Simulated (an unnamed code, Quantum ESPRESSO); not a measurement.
## CdTe (F-43m): what goes wrong in a phonon run

Aim: a sound run on CdTe (F-43m), then inputs with one fault each.

Calculated with Quantum ESPRESSO 7.5; DFT LDA, scalar-relativistic, plane waves, JTH PAW pseudopotentials.

The database entry behind the starting cell differs from later determinations by our own check (an axis about 1.1 % short against later determinations), so it need not match the best structure at ambient conditions.

**1. Starting point**

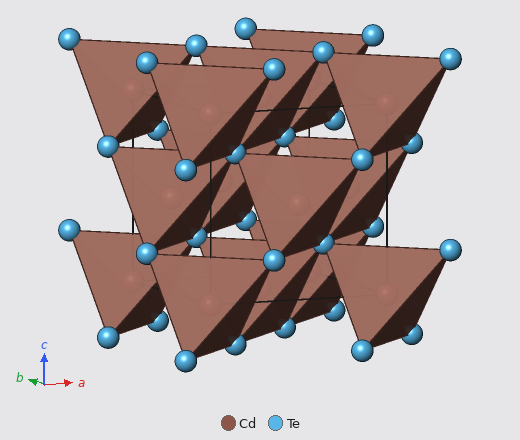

The cell as given, slightly off an axis (cadmium brown, tellurium blue). This picture shows the conventional cell, with its axes. Some periodic images of atoms are drawn too.

Structure file:

```cif
data_structure
_symmetry_space_group_name_H-M 'P 1'
_symmetry_Int_Tables_number 1
_cell_length_a 4.5326
_cell_length_b 4.5326
_cell_length_c 4.5326
_cell_angle_alpha 60.000
_cell_angle_beta 60.000
_cell_angle_gamma 60.000
_cell_volume 65.84
loop_
_atom_site_label
_atom_site_type_symbol
_atom_site_fract_x
_atom_site_fract_y
_atom_site_fract_z
_atom_site_occupancy
Cd1 Cd 0.00000 0.00000 0.00000 1
Te2 Te 0.25000 0.25000 0.25000 1
```

**2. Ground state**

Perturbation theory inherits every error of the wavefunctions, so the threshold is set near the limit of the arithmetic. With a gap, occupations are fixed, which also allows the response to an electric field.

File scf.in:

```
 &control
    calculation='scf',
    prefix='x',
    outdir='./tmp',
    pseudo_dir='./pseudo',
    tprnfor=.true.,
    tstress=.true.,
 /
 &system
    ibrav=2,
    celldm(1)=12.11314446,
    nat=2,
    ntyp=2,
    ecutwfc=40.0,
    ecutrho=200.0,
    occupations='fixed',
    nbnd=11,
 /
 &electrons
    conv_thr=1.0d-12,
    mixing_beta=0.7,
    electron_maxstep=100,
 /
ATOMIC_SPECIES
 Cd    112.4140  Cd.upf
 Te    127.6000  Te.upf
ATOMIC_POSITIONS crystal
 Cd     0.000000000   0.000000000   0.000000000
 Te     0.250000000   0.250000000   0.250000000
K_POINTS automatic
 6 6 6 0 0 0
```

On the command line:

```bash
> OMP_NUM_THREADS=1 mpirun -n 4 pw.x -nk 4 -in scf.in > scf.out
```

Log:

```text
[banners, grids, parts of the stress and lines that vanish by symmetry left out]
Program PWSCF v.7.5
     file Cd.upf: wavefunction(s)  0S 5P 0P 4D 0D renormalized
     file Te.upf: wavefunction(s)  0S 0P renormalized
[...]
kinetic-energy cutoff     =      40.0000  Ry
     charge density cutoff     =     200.0000  Ry
     scf convergence threshold =      1.0E-12
[...]
Exchange-correlation= SLA PW NOGX NOGC
                           (   1   4   0   0   0   0   0)
[...]
24 Sym. Ops. (no inversion) found
[...]
number of k points=    16
[...]
c_bands:  3 eigenvalues not converged
[...]
End of self-consistent calculation
[...]
highest occupied, lowest unoccupied level (ev):     5.4621    6.0745
!    total energy              =    -723.06761981 Ry
[...]
convergence has been achieved in  12 iterations
[...]
atom    1 type  1   force =     0.00000000    0.00000000    0.00000000
     atom    2 type  2   force =     0.00000000    0.00000000    0.00000000
     Total force =     0.000000     Total SCF correction =     0.000000
[...]
total   stress  (Ry/bohr**3)                   (kbar)     P=        0.52
[...]
XML data file, charge density, pseudopotentials, collected wavefunctions

   JOB DONE.
```

Wall time 5.5 s (4 MPI ranks of Arm Neoverse V1, shared host).

Read from the output:

* volume per atom: 32.92 Å³
* pressure: 0.05200 GPa
* gap on the k-mesh: 0.6124 eV

The cell stands at 0.052 GPa, close enough for phonons.

**3. Linear response on the mesh**

Linear response treats each wavevector in the unit cell, with no supercell; the 2×2×2 mesh fixes the range of the force constants to be had.

File ph.in:

```
phonons
 &inputph
    prefix='x',
    outdir='./tmp',
    fildyn='x.dyn',
    tr2_ph=1.0d-18,
    epsil=.true.,
    ldisp=.true.,
    nq1=2,
    nq2=2,
    nq3=2,
 /
```

On the command line:

```bash
> OMP_NUM_THREADS=1 mpirun -n 4 ph.x -nk 4 -in ph.in > ph.out
```

Log:

```text
[banners, grids, parts of the stress and lines that vanish by symmetry left out]
[banner, memory and clock lines left out]
Program PHONON v.7.5

     ./tmp/x.save/

     file Cd.upf: wavefunction(s)  0S 5P 0P 4D 0D renormalized
     file Te.upf: wavefunction(s)  0S 0P renormalized

     IMPORTANT: XC functional enforced from input :
     Exchange-correlation= PW
                           (   1   4   0   0   0   0   0)
     Any further DFT definition will be discarded
     Please, verify this is what you really want

     G-vector sticks info

     negative rho (up, down):  6.575E-03 0.000E+00
     Reading collected, re-writing distributed wavefunctions in ./tmp/

     Dynamical matrices for ( 2, 2, 2)  uniform grid of q-points
     (   3 q-points):
       N         xq(1)         xq(2)         xq(3)
       1   0.000000000   0.000000000   0.000000000
       2   0.500000000  -0.500000000   0.500000000
       3   0.000000000  -1.000000000   0.000000000

     Number and degeneracy of irreps per q-point
       N         xq(1)         xq(2)         xq(3)   N irreps
       1   0.000000000   0.000000000   0.000000000       2
        3   3
       2   0.500000000  -0.500000000   0.500000000       4
        1   1   2   2
       3   0.000000000  -1.000000000   0.000000000       4
[...]
Calculation of q =    0.0000000   0.0000000   0.0000000

     phonons

     bravais-lattice index     =            2
     lattice parameter (alat)  =      12.1131  a.u.
     unit-cell volume          =     444.3352 (a.u.)^3
     number of atoms/cell      =            2
     number of atomic types    =            2
     kinetic-energy cut-off    =      40.0000  Ry
     charge density cut-off    =     200.0000  Ry
     convergence threshold     =      1.0E-18
     beta                      =       0.7000
     number of iterations used =            4
     Exchange-correlation= PW
                           (   1   4   0   0   0   0   0)

     celldm(1)=   12.11314  celldm(2)=    0.00000  celldm(3)=    0.00000
     celldm(4)=    0.00000  celldm(5)=    0.00000  celldm(6)=    0.00000

     crystal axes: (cart. coord. in units of alat)
               a(1) = ( -0.5000  0.0000  0.5000 )
               a(2) = (  0.0000  0.5000  0.5000 )
               a(3) = ( -0.5000  0.5000  0.0000 )

     reciprocal axes: (cart. coord. in units 2 pi/alat)
               b(1) = ( -1.0000 -1.0000  1.0000 )
               b(2) = (  1.0000  1.0000  1.0000 )
               b(3) = ( -1.0000  1.0000 -1.0000 )

     Atoms inside the unit cell:

     Cartesian axes

     site n.  atom      mass           positions (alat units)
        1  Cd    112.4140   tau(    1) = (    0.00000    0.00000    0.00000  )
        2  Te    127.6000   tau(    2) = (   -0.25000    0.25000    0.25000  )

     Computing dynamical matrix for
                    q = (   0.0000000   0.0000000   0.0000000 )

     25 Sym.Ops. (with q -> -q+G )

     G cutoff =  743.3341  (  21187 G-vectors)     FFT grid: ( 40, 40, 40)
     G cutoff =  594.6673  (  15089 G-vectors)  smooth grid: ( 36, 36, 36)
     number of k points=    16

     PseudoPot. # 1 for Cd read from file:
     ./pseudo/Cd.upf
     Pseudo is Projector augmented-wave + core cor, Zval = 12.0
     Shape of augmentation charge: BESSEL

     PseudoPot. # 2 for Te read from file:
     ./pseudo/Te.upf
     Pseudo is Projector augmented-wave + core cor, Zval =  6.0
     Shape of augmentation charge: SINC**2

     Mode symmetry, T_d (-43m)  point group:

     Electric field:
     Dielectric constant
     Born effective charges in two ways

     Atomic displacements:
     There are    2 irreducible representations

     Representation     1      3 modes -  To be done

     Representation     2      3 modes -  To be done

     Alpha used in Ewald sum =   2.0000

     negative rho (up, down):  6.575E-03 0.000E+00

     Electric Fields Calculation

      iter #   1   av.it.:   7.7
      thresh= 1.000E-02 alpha_mix =  0.700 |ddv_scf|^2 =  1.185E-07

      [... iterations left out ...]
      iter #   8   av.it.:  17.4
      thresh= 7.147E-10 alpha_mix =  0.700 |ddv_scf|^2 =  2.354E-19

     End of electric fields calculation

          Dielectric constant in cartesian axis

          (      15.589450651       0.000000000       0.000000000 )
          (       0.000000000      15.589450651       0.000000000 )
          (       0.000000000      -0.000000000      15.589450651 )

          Effective charges (d Force / dE) in cartesian axis without acoustic sum rule applied (asr)

           atom    1  Cd    Mean Z*:        2.30954
      Ex  (        2.30954        0.00000       -0.00000 )
      Ey  (        0.00000        2.30954        0.00000 )
      Ez  (       -0.00000        0.00000        2.30954 )
           atom    2  Te    Mean Z*:       -2.54978
      Ex  (       -2.54978        0.00000       -0.00000 )
      Ey  (        0.00000       -2.54978       -0.00000 )
      Ez  (       -0.00000       -0.00000       -2.54978 )

          Effective charges Sum: Mean:       -0.24024
             -0.24024        0.00000       -0.00000
              0.00000       -0.24024       -0.00000
             -0.00000        0.00000       -0.24024

          Effective charges (d Force / dE) in cartesian axis with asr applied:
           atom    1  Cd    Mean Z*:        2.42966
      E*x (        2.42966       -0.00000       -0.00000 )
      E*y (       -0.00000        2.42966        0.00000 )
      E*z (       -0.00000        0.00000        2.42966 )
           atom    2  Te    Mean Z*:       -2.42966
      E*x (       -2.42966        0.00000        0.00000 )
      E*y (        0.00000       -2.42966       -0.00000 )
      E*z (        0.00000       -0.00000       -2.42966 )

     Representation #   1 modes #   1   2   3

     Self-consistent Calculation

      iter #   1   av.it.:   6.3
      thresh= 1.000E-02 alpha_mix =  0.700 |ddv_scf|^2 =  3.703E-08

      [... iterations left out ...]
      iter #   8   av.it.:  17.3
      thresh= 3.557E-10 alpha_mix =  0.700 |ddv_scf|^2 =  6.011E-20

     End of self-consistent calculation

     Convergence has been achieved

     Representation #   2 modes #   4   5   6

     Self-consistent Calculation

[...]
[... iterations left out ...]
[...]
End of self-consistent calculation

     Convergence has been achieved

     Number of q in the star =    1
     List of q in the star:
[...]
Dielectric constant in cartesian axis

          (      15.589450651       0.000000000       0.000000000 )
          (       0.000000000      15.589450651       0.000000000 )
          (       0.000000000      -0.000000000      15.589450651 )

          Effective charges (d Force / dE) in cartesian axis without acoustic sum rule applied (asr)

           atom    1  Cd    Mean Z*:        2.30954
      Ex  (        2.30954        0.00000       -0.00000 )
      Ey  (        0.00000        2.30954        0.00000 )
      Ez  (       -0.00000        0.00000        2.30954 )
           atom    2  Te    Mean Z*:       -2.54978
      Ex  (       -2.54978        0.00000       -0.00000 )
      Ey  (        0.00000       -2.54978       -0.00000 )
      Ez  (       -0.00000       -0.00000       -2.54978 )

          Effective charges Sum: Mean:       -0.24024
             -0.24024        0.00000       -0.00000
              0.00000       -0.24024       -0.00000
             -0.00000        0.00000       -0.24024

          Effective charges (d Force / dE) in cartesian axis with asr applied:
           atom    1  Cd    Mean Z*:        2.42966
      E*x (        2.42966       -0.00000       -0.00000 )
      E*y (       -0.00000        2.42966        0.00000 )
      E*z (       -0.00000        0.00000        2.42966 )
           atom    2  Te    Mean Z*:       -2.42966
      E*x (       -2.42966        0.00000        0.00000 )
      E*y (        0.00000       -2.42966       -0.00000 )
      E*z (        0.00000       -0.00000       -2.42966 )

          Effective charges (d P / du) in cartesian axis

           atom      1Cd
      Px  (        2.30952        0.00000        0.00000 )
      Py  (        0.00000        2.30952        0.00000 )
      Pz  (        0.00000        0.00000        2.30952 )
           atom      2Te
      Px  (       -2.54981       -0.00000        0.00000 )
      Py  (       -0.00000       -2.54981        0.00000 )
      Pz  (       -0.00000        0.00000       -2.54981 )

     Diagonalizing the dynamical matrix

     q = (    0.000000000   0.000000000   0.000000000 )

 **************************************************************************
     freq (    1) =       0.015314 [THz] =       0.510822 [cm-1]
     freq (    2) =       0.015314 [THz] =       0.510822 [cm-1]
     freq (    3) =       0.015314 [THz] =       0.510822 [cm-1]
     freq (    4) =       4.502230 [THz] =     150.178227 [cm-1]
     freq (    5) =       4.502230 [THz] =     150.178227 [cm-1]
     freq (    6) =       4.502230 [THz] =     150.178227 [cm-1]
 **************************************************************************

     Mode symmetry, T_d (-43m)  point group:

     freq (   1-   3) =          0.5  [cm-1]   --> T_2  G_15 P_4   I+R
     freq (   4-   6) =        150.2  [cm-1]   --> T_2  G_15 P_4   I+R

     Calculation of q =    0.5000000  -0.5000000   0.5000000
     [... set-up and bands at k+q left out ...]

     Mode symmetry, C_3v (3m)   point group:

     Atomic displacements:
     There are    4 irreducible representations

     Representation     1      1 modes -  To be done

     Representation     2      1 modes -  To be done

[...]
Message from routine init_vloc:
     Interpolation table for Vloc re-allocated

     Alpha used in Ewald sum =   2.0000

     negative rho (up, down):  6.575E-03 0.000E+00

     Representation #   1 mode #   1

     Self-consistent Calculation

[...]
[... iterations left out ...]
[...]
End of self-consistent calculation

     Convergence has been achieved

     Representation #   2 mode #   2

     Self-consistent Calculation

[...]
End of self-consistent calculation

     Convergence has been achieved

     Representation #   3 modes #   3   4

[...]
Convergence has been achieved

     Representation #   4 modes #   5   6

[...]
Convergence has been achieved

     Number of q in the star =    4
     List of q in the star:
[...]
Diagonalizing the dynamical matrix

     q = (    0.500000000  -0.500000000   0.500000000 )

 **************************************************************************
     freq (    1) =       0.848575 [THz] =      28.305400 [cm-1]
     freq (    2) =       0.848575 [THz] =      28.305400 [cm-1]
     freq (    3) =       3.317631 [THz] =     110.664244 [cm-1]
     freq (    4) =       4.523633 [THz] =     150.892169 [cm-1]
     freq (    5) =       4.589444 [THz] =     153.087386 [cm-1]
     freq (    6) =       4.589444 [THz] =     153.087386 [cm-1]
 **************************************************************************

     Mode symmetry, C_3v (3m)   point group:

     freq (   1-   2) =         28.3  [cm-1]   --> E    L_3
     freq (   3-   3) =        110.7  [cm-1]   --> A_1  L_1
     freq (   4-   4) =        150.9  [cm-1]   --> A_1  L_1
     freq (   5-   6) =        153.1  [cm-1]   --> E    L_3

     Calculation of q =    0.0000000  -1.0000000   0.0000000
     [... set-up and bands at k+q left out ...]

     Mode symmetry, D_2d (-42m) point group:

     Atomic displacements:
     There are    4 irreducible representations

[...]
Representation     3      2 modes -  To be done

     Representation     4      2 modes -  To be done

     Alpha used in Ewald sum =   2.0000

     negative rho (up, down):  6.575E-03 0.000E+00

     Representation #   1 mode #   1

[...]
Convergence has been achieved

     Representation #   2 mode #   2

[...]
Convergence has been achieved

     Representation #   3 modes #   3   4

     Self-consistent Calculation

[...]
[... iterations left out ...]
[...]
End of self-consistent calculation

     Convergence has been achieved

     Representation #   4 modes #   5   6

     Self-consistent Calculation

      iter #   1   av.it.:   8.5
      thresh= 1.000E-02 alpha_mix =  0.700 |ddv_scf|^2 =  5.683E-06

      [... iterations left out ...]
      iter #   8   av.it.:  17.2
      thresh= 5.960E-10 alpha_mix =  0.700 |ddv_scf|^2 =  1.573E-19

     End of self-consistent calculation

     Convergence has been achieved

     Number of q in the star =    3
     List of q in the star:
[...]
2   0.000000000   0.000000000  -1.000000000
          3  -1.000000000   0.000000000   0.000000000

     Diagonalizing the dynamical matrix

     q = (    0.000000000  -1.000000000   0.000000000 )

 **************************************************************************
     freq (    1) =       1.038368 [THz] =      34.636242 [cm-1]
     freq (    2) =       1.038368 [THz] =      34.636242 [cm-1]
     freq (    3) =       4.012758 [THz] =     133.851201 [cm-1]
     freq (    4) =       4.016752 [THz] =     133.984416 [cm-1]
     freq (    5) =       4.686086 [THz] =     156.311005 [cm-1]
     freq (    6) =       4.686086 [THz] =     156.311005 [cm-1]
 **************************************************************************

     Mode symmetry, D_2d (-42m) point group:

     freq (   1-   2) =         34.6  [cm-1]   --> E    X_5  W_3
     freq (   3-   3) =        133.9  [cm-1]   --> A_1  X_1  W_1
     freq (   4-   4) =        134.0  [cm-1]   --> B_2  X_3  W_2
     freq (   5-   6) =        156.3  [cm-1]   --> E    X_5  W_3
```

Wall time 3.9 min (4 MPI ranks); 16 min of CPU time.

Numbers from this step:

| Property | Result |
| --- | --- |
| miss of the charge sum rule | 0.2402 e |
| largest acoustic frequency at the zone centre before the sum rule | 0.51 cm⁻¹ |
| highest optical zone-centre mode (no LO-TO term) | 150.2 cm⁻¹ |
| lowest optical zone-centre mode | 150.2 cm⁻¹ |
| mean high-frequency dielectric constant | 15.59 |
| largest Born charge in size (third of the trace) | 2.550 e |
| lowest mode on the q mesh (acoustic ones at the zone centre apart) | 28.31 cm⁻¹ |

Frequencies (cm⁻¹) at each irreducible wavevector; negative means imaginary. Frequencies by wavevector:

| q (fractions) | star | mode 1 | mode 2 | mode 3 | mode 4 | mode 5 | mode 6 |
| --- | --- | --- | --- | --- | --- | --- | --- |
| 0 0 0 | 1 | 0.51 | 0.51 | 0.51 | 150.2 | 150.2 | 150.2 |
| 0 0 -0.5 | 4 | 28.31 | 28.31 | 110.7 | 150.9 | 153.1 | 153.1 |
| 0 -0.5 -0.5 | 3 | 34.64 | 34.64 | 133.8 | 134 | 156.3 | 156.3 |

Born charge (rows field, columns displacement), before the sum rule (e), principal values of the symmetric part by kind of site:

| atom | atoms with these values | low | middle | high | mean |
| --- | --- | --- | --- | --- | --- |
| Cd1 | 1 | 2.31 | 2.31 | 2.31 | 2.31 |
| Te2 | 1 | -2.55 | -2.55 | -2.55 | -2.55 |

In full for Te2:

```
-2.55  0.00  0.00
 0.00 -2.55  0.00
 0.00  0.00 -2.55
```

High-frequency dielectric tensor:

```
15.59  0.00  0.00
 0.00 15.59  0.00
 0.00  0.00 15.59
```

The acoustic modes at Γ come out as far as 0.5 cm⁻¹ from zero, where they should vanish, a small numerical error; the Born charges miss their sum rule by 0.24 e, too much: mesh or cutoff is short for the field response.

**4. Ground state: a cutoff far too low**

A fault is put into the input on purpose.

Edit scf.in of step 2 so:

```diff
@@ -13,4 +13,4 @@
     ntyp=2,
-    ecutwfc=40.0,
-    ecutrho=200.0,
+    ecutwfc=14.0,
+    ecutrho=70.0,
     occupations='fixed',
@@ -19,5 +19,5 @@
  &electrons
-    conv_thr=1.0d-12,
+    conv_thr=1.0d-10,
     mixing_beta=0.7,
-    electron_maxstep=100,
+    electron_maxstep=60,
  /
```

On the command line:

```bash
> OMP_NUM_THREADS=1 mpirun -n 4 pw.x -nk 4 -in scf.in > scf.out
```

Log:

```text
[banners, grids, parts of the stress and lines that vanish by symmetry left out]
[banner, memory and clock lines left out]
Program PWSCF v.7.5

[...]
kinetic-energy cutoff     =      14.0000  Ry
     charge density cutoff     =      70.0000  Ry
     scf convergence threshold =      1.0E-10
[...]
Exchange-correlation= SLA PW NOGX NOGC
                           (   1   4   0   0   0   0   0)
[...]
24 Sym. Ops. (no inversion) found
[...]
number of k points=    16
[...]
End of self-consistent calculation
[...]
highest occupied, lowest unoccupied level (ev):     5.3737    5.9552
!    total energy              =    -721.47287975 Ry
[...]
convergence has been achieved in  12 iterations
[...]
atom    1 type  1   force =    -0.00000000   -0.00000000   -0.00000000
     atom    2 type  2   force =     0.00000000    0.00000000   -0.00000000
     Total force =     0.000000     Total SCF correction =     0.000000
[...]
total   stress  (Ry/bohr**3)                   (kbar)     P=    -2124.75
[...]
XML data file, charge density, pseudopotentials, collected wavefunctions
```

Run time: 2.1 s. Hardware: 4 MPI ranks; 7.9 s of CPU time.

The program raised no error, yet the settings are not those of a careful run.

The fault: a cutoff far too low; the pressure is -212.5 GPa against 0.05200 GPa in the sound run.

The basis can't describe the potentials; the cutoff belongs at or above the value recommended for the files.

[end of part 1 of 2]

[Host names and launcher messages were left out of these logs when they were recorded.]

[Logs are printed without paths, hosts, clocks, repeated set-up lines and the standing remarks that a program may print on its own settings, such as how far it seeks lower states.]

[Hosts, paths, dates, database ids (printed as entryN), source tags and the programs' standing remarks are cut or masked in the printed files.]
